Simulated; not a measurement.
# Electron bands of WS₂

Two layers of WS₂; a = 3.157 Å in the plane. The plot shows bands taken from a PBE calculation with spin–orbit coupling by the program (a plane-wave cutoff of 420 eV and 12 × 12 × 1 k-points). Dots are the computed points. Zero is the top of the valence band.

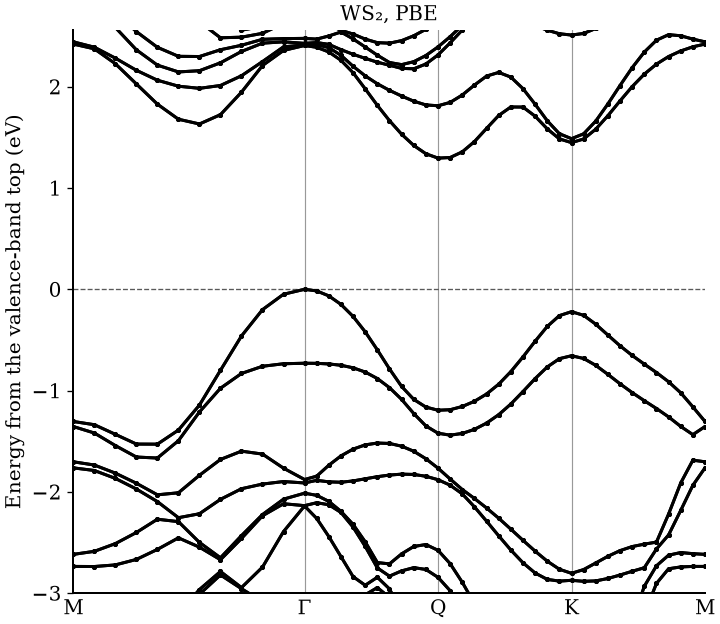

**Where on the path is the highest filled state?** At Γ.

**Where is the bottom of the conduction band?** At Q.

**Is the gap on this path direct, and how large is it?** Indirect, 1.29 eV; the smallest vertical gap is 1.67 eV.

Gaps from PBE tend to fall short of measured ones, often by a third or more.

The run (SCF and bands, PBE+D3(BJ), spin-orbit, WS2, 6 atoms, k-mesh 12×12×1, cutoff 420 eV) took 60 s on 4 threads of AMD EPYC 7R43 (Zen 3), shared host.
